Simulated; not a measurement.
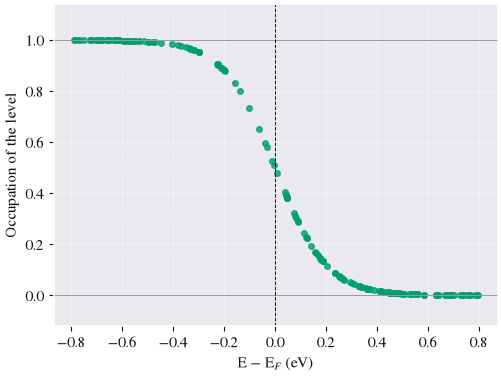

Occupations of the one-electron levels of the k mesh against their energy, from a run on Mn3SnN, space group Pm-3m, 5 atoms in the cell, with the program.

**Name the smearing function and its width.**

Fermi-Dirac smearing with a width of 0.1 eV. The occupations stay between 0 and 1 and have long exponential tails; the slope at the Fermi level is 1/(4 × width).

Run time: the run behind this (5 atoms in its input) needed 27 s of wall time on one thread of Intel Xeon Platinum 8259CL (Skylake/Cascade Lake). The host was shared, and the program was a development build.
